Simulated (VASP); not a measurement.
**Run report: GeSb4Te7, single-point calculation at one volume of an equation of state (part 1 of 2)**

The run: single-point calculation at one volume of an equation of state of GeSb4Te7 (12 atoms in the cell). Method and program: Kohn-Sham DFT of a periodic cell, PBE, VASP PAW PBE potentials, recommended, no spin polarisation (VASP 6.6.1).

The structure derives from a Materials Project entry. Its volume is 1.06 times that of the source entry. It belongs to a series of runs on one base structure; here: volume scaled by 1.06.

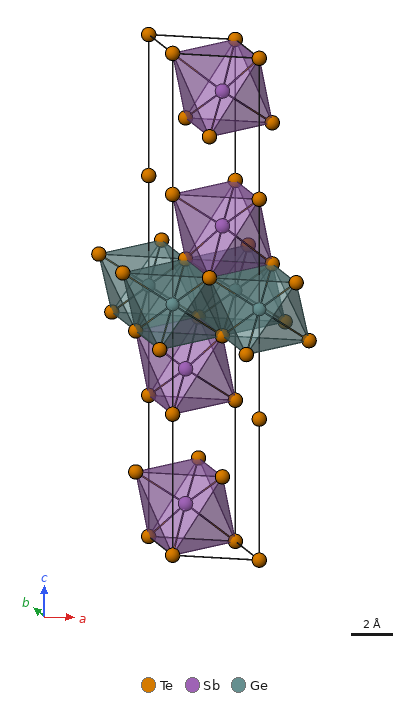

*The input geometry (polyhedral view of the cell of the calculation, seen slightly off an axis; polyhedra are completed across the faces of the cell).*

INCAR
```
ALGO = Normal ; EDIFF = 1E-7
ENCUT = 520 ; GGA = PE
ISIF = 2 ; ISMEAR = -1
LASPH = T ; LCHARG = F
LREAL = F ; LWAVE = F
NBANDS = 50 ; NELM = 100
PREC = Accurate ; SIGMA = 0.05
```

KPOINTS
```
k-points
0
Gamma
  7 7 2
```

POSCAR
```
GeSb4Te7
1.0
    4.3734255427      0.0000000000      0.0000000000
   -2.1867127713      3.7874976215      0.0000000000
    0.0000000000      0.0000000000     25.1209948236
Te Sb Ge
7 4 1
Direct
    0.0000000000      0.0000000000      0.2810217100
    0.0000000000      0.0000000000      0.0000000000
    0.3333333333      0.6666666667      0.5686057000
    0.6666666667      0.3333333333      0.4313943000
    0.0000000000      0.0000000000      0.7189782900
    0.6666666667      0.3333333333      0.1502681300
    0.3333333333      0.6666666667      0.8497318700
    0.6666666667      0.3333333333      0.6502485000
    0.3333333333      0.6666666667      0.0811013800
    0.3333333333      0.6666666667      0.3497515000
    0.6666666667      0.3333333333      0.9188986200
    0.0000000000      0.0000000000      0.5000000000
```

Run on 1 thread of AMD EPYC (Zen 4), 64 GiB of memory available, shared host.

Run as:
```bash
cat potpaw_PBE.64/Te/POTCAR potpaw_PBE.64/Sb/POTCAR potpaw_PBE.64/Ge_d/POTCAR > POTCAR
mpirun -np 1 vasp_std > vasp.out
```

OSZICAR
```
N       E                     dE             d eps       ncg     rms          rms(c)
DAV:   1     0.555768208158E+03    0.55577E+03   -0.27025E+04  1642   0.149E+03
DAV:   2     0.439717163136E+02   -0.51180E+03   -0.48828E+03  1768   0.299E+02
DAV:   3    -0.390114815719E+02   -0.82983E+02   -0.78596E+02  1928   0.123E+02
DAV:   4    -0.446079041731E+02   -0.55964E+01   -0.54572E+01  1890   0.339E+01
DAV:   5    -0.448457272761E+02   -0.23782E+00   -0.23648E+00  2358   0.707E+00    0.109E+01
DAV:   6    -0.444171901744E+02    0.42854E+00   -0.80673E-01  2176   0.345E+00    0.772E+00
DAV:   7    -0.444935184112E+02   -0.76328E-01   -0.79549E-01  1936   0.335E+00    0.164E+00
DAV:   8    -0.444535202751E+02    0.39998E-01   -0.26879E-01  2120   0.265E+00    0.100E+00
DAV:   9    -0.444423629767E+02    0.11157E-01   -0.59360E-02  2034   0.119E+00    0.733E-01
DAV:  10    -0.444429056324E+02   -0.54266E-03   -0.24203E-02  1984   0.528E-01    0.411E-01
DAV:  11    -0.444433625333E+02   -0.45690E-03   -0.29322E-03  1966   0.195E-01    0.136E-01
DAV:  12    -0.444434490745E+02   -0.86541E-04   -0.47688E-04  2096   0.122E-01    0.721E-02
DAV:  13    -0.444434286968E+02    0.20378E-04   -0.19622E-04  1968   0.675E-02    0.327E-02
DAV:  14    -0.444434357294E+02   -0.70326E-05   -0.51789E-05  2056   0.276E-02    0.938E-03
DAV:  15    -0.444434361950E+02   -0.46560E-06   -0.30596E-06  1990   0.963E-03    0.541E-03
DAV:  16    -0.444434360714E+02    0.12360E-06   -0.11227E-06  2016   0.414E-03    0.259E-03
DAV:  17    -0.444434359200E+02    0.15141E-06   -0.29296E-07  1704   0.208E-03    0.950E-04
DAV:  18    -0.444434359620E+02   -0.42012E-07   -0.23039E-08  1028   0.890E-04
   1 F= -.44443436E+02 E0= -.44443279E+02  d E =-.314506E-03
```

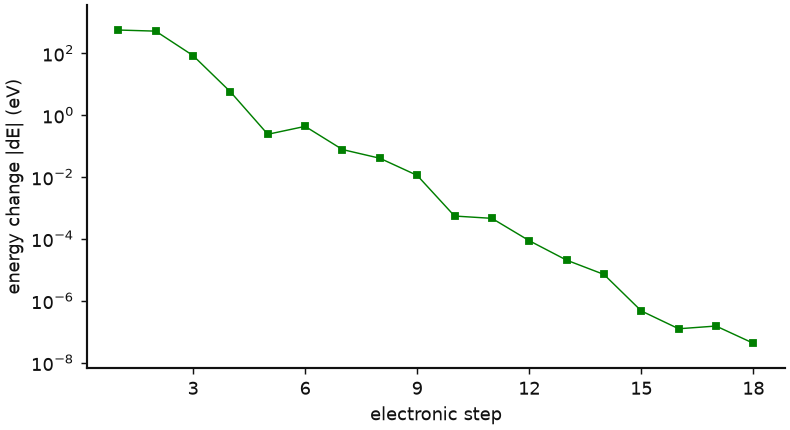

*Convergence of the self-consistent field: energy change |dE| against the electronic step.*

It takes 18 electronic steps.

Parts of OUTCAR
```
EDIFF = 1E-7
   ENCUT = 520
   GGA = PE
   ISIF = 2
   ISMEAR = -1
   LASPH = T
   LREAL = F
   NELM = 100
   PREC = Accurate

 Found     16 irreducible k-points:

 Following reciprocal coordinates:
            Coordinates               Weight
  0.000000  0.000000  0.000000      1.000000
  0.142857  0.000000  0.000000      6.000000
  0.285714 -0.000000  0.000000      6.000000
  0.428571 -0.000000  0.000000      6.000000
  0.142857  0.142857  0.000000      6.000000
  0.285714  0.142857  0.000000     12.000000
   k-points           NKPTS =     16   k-points in BZ     NKDIM =     16   number of bands    NBANDS=     50
   number of dos      NEDOS =    301   number of ions     NIONS =     12
   total plane-waves  NPLWV = 248832
   dimension x,y,z NGX =    36 NGY =   36 NGZ =  192
   dimension x,y,z NGXF=    72 NGYF=   72 NGZF=  384
   ions per type =               7   4   1
   NGX,Y,Z   is equivalent  to a cutoff of  13.68, 13.68, 12.71 a.u.
   NGXF,Y,Z  is equivalent  to a cutoff of  27.37, 27.37, 25.41 a.u.
 SYSTEM =  unknown system
   PREC   = accura    normal or accurate (medium, high low for compatibility)
   ISTART =      0    job   : 0-new  1-cont  2-samecut
   ICHARG =      2    charge: 1-file 2-atom 10-const
   ISPIN  =      1    spin polarized calculation?
   LNONCOLLINEAR =      F non collinear calculations
   LSORBIT =      F    spin-orbit coupling
   LASPH  =      T    aspherical Exc in radial PAW
   ENCUT  =  520.0 eV  38.22 Ry    6.18 a.u.   8.13  8.13 46.71*2*pi/ulx,y,z
   NELM   =    100;   NELMIN=  2; NELMDL= -5     # of ELM steps
   EDIFF  = 0.1E-06   stopping-criterion for ELM
   LREAL  =      F    real-space projection
   EDIFFG = 0.1E-05   stopping-criterion for IOM
   NSW    =      0    number of steps for IOM
   IBRION =     -1    ionic relax: 0-MD 1-quasi-New 2-CG
   NFREE  =      0    steps in history (QN), initial steepest desc. (CG)
   ISIF   =      2    stress and relaxation
   ISYM   =      2    0-nonsym 1-usesym 2-fastsym
   POTIM  = 0.5000    time-step for ionic-motion
   TEBEG  =    0.0;   TEEND  =   0.0 temperature during run
   PSTRESS=    0.0 pullay stress
   NELECT =      76.0000    total number of electrons
   NUPDOWN=      -1.0000    fix difference up-down
   EMIN   =  10.00;   EMAX   =-10.00  energy-range for DOS
   EFERMI =   0.00;   METHOD = LEGACY
   ISMEAR =    -1;   SIGMA  =   0.05  broadening in eV -4-tet -1-fermi 0-gaus
   EFERMI_NEDOS =   21; number of points for ismear=-14 and -15
   IALGO  =     38    algorithm
   IMIX   =      4    mixing-type and parameters
     AMIX     =   0.40;   BMIX     =  1.00
     AMIX_MAG =   1.60;   BMIX_MAG =  1.00
  volume/ion in A,a.u.               =      34.68       234.01
  Fermi-wavevector in a.u.,A,eV,Ry     =   0.928843  1.755259 11.738421  0.862750
  Thomas-Fermi vector in A             =   2.055063
   LORBIT       =      0    0 simple, 1 ext, 2 COOP (PROOUT), +10 PAW based schemes
   GGA     = PE    functional components
   LHFCALC =     F    Hartree Fock is set to
   AEXX    =    0.0000 exact exchange contribution
   IVDW    =     0    specifies the selected vdW correction
   LEPSILON=     F    determine dielectric tensor
   LRPA    =     F    only Hartree local field effects (RPA)
 non-spin polarized calculation
  energy-cutoff  :      520.00
  volume of cell :      416.11
 maximum number of plane-waves:     11233
 NGX is ok and might be reduce to    36
   NGX = 17   NGY = 17   NGZ = 93

 number of electron      76.0000003 magnetization

 Free energy of the ion-electron system (eV)
  ---------------------------------------------------
  ext. energy  EPLUGINS =         0.00000000
  ---------------------------------------------------
  free energy    TOTEN  =       -44.44343596 eV

  energy without entropy =      -44.44312146  energy(sigma->0) =      -44.44327871

 E-fermi :   5.3108     XC(G=0):  -8.8738     alpha+bet :-10.0381

 val. band max:        5.0841886887   @ k =   0.0000   0.0000   0.5000
 cond. band min:       5.5104739409   @ k =   0.0000   0.0000   0.5000
 fundamental gap:      0.4262852522
 Fermi energy:         5.3107975295

 k-point     1 :       0.0000    0.0000    0.0000
  band No.  band energies     occupation
      1     -19.6131      2.00000
      2     -19.6131      2.00000
      3     -19.6115      2.00000
      4     -19.6083      2.00000
      5     -19.6083      2.00000
      6      -7.3587      2.00000
      7      -7.2915      2.00000
      8      -7.1451      2.00000
      9      -6.8396      2.00000
     10      -6.4593      2.00000
     11      -5.8323      2.00000
     12      -5.7911      2.00000
     13      -3.2677      2.00000
     14      -3.2471      2.00000
     15      -2.5156      2.00000
     16      -1.9321      2.00000
     17      -0.9600      2.00000
     18       2.6259      2.00000
     19       3.1053      2.00000
     20       3.3119      2.00000
     21       3.4297      2.00000
     22       3.4297      2.00000
     23       3.4677      2.00000
     24       3.4677      2.00000
     25       3.4731      2.00000
     26       3.4731      2.00000
     27       3.6332      2.00000
     28       3.6332      2.00000
     29       3.8991      2.00000
     30       3.8991      2.00000
     31       4.0487      2.00000
     32       4.0544      2.00000
     33       4.1445      2.00000
     34       4.1445      2.00000
     35       4.2319      2.00000
     36       4.2319      2.00000
     37       4.8334      1.99986
     38       5.0037      1.99571
     39       5.6089      0.00513
     40       5.6791      0.00127
     41       5.8390      0.00005
     42       5.8390      0.00005
     43       5.9213      0.00001
     44       5.9213      0.00001
     45       6.3489      0.00000
     46       6.3823      0.00000
     47       6.3823      0.00000
     48       6.9076      0.00000
     49       6.9076      0.00000
     50       6.9442      0.00000

 k-point     2 :       0.1429    0.0000    0.0000
  band No.  band energies     occupation
      1     -19.6134      2.00000
      2     -19.6131      2.00000
      3     -19.6113      2.00000
      4     -19.6083      2.00000
      5     -19.6080      2.00000
      6      -7.1909      2.00000
      7      -7.1242      2.00000
      8      -6.9842      2.00000
      9      -6.6879      2.00000
     10      -6.3267      2.00000
     11      -5.7424      2.00000
     12      -5.7035      2.00000
     13      -3.2724      2.00000
     14      -3.2518      2.00000
     15      -2.6609      2.00000
     16      -2.1829      2.00000
     17      -1.3023      2.00000
     18       2.1273      2.00000
     19       2.2300      2.00000
     20       2.3946      2.00000
     21       2.4671      2.00000
     22       2.7412      2.00000
     23       2.9573      2.00000
     24       2.9673      2.00000
     25       2.9774      2.00000
     26       3.0667      2.00000
     27       3.1441      2.00000
     28       3.3504      2.00000
     29       3.3773      2.00000
     30       3.7090      2.00000
     31       3.7370      2.00000
     32       4.1442      2.00000
     33       4.2553      2.00000
     34       4.3346      2.00000
     35       4.4748      2.00000
     36       4.5627      2.00000
     37       4.7895      1.99994
     38       4.8754      1.99967
     39       5.8567      0.00004
     40       5.9929      0.00000
     41       6.0860      0.00000
     42       6.1731      0.00000
     43       6.3400      0.00000
     44       6.4033      0.00000
     45       6.6537      0.00000
     46       6.6621      0.00000
     47       6.9869      0.00000
     48       7.1007      0.00000
     49       7.1889      0.00000
     50       7.6664      0.00000
```

Timing: the PBE equation of state behind this (12 atoms in its input) took 6.1 min of wall time on one MPI rank of AMD EPYC 9R14 (Zen 4). The machine was shared, so the time is rough.
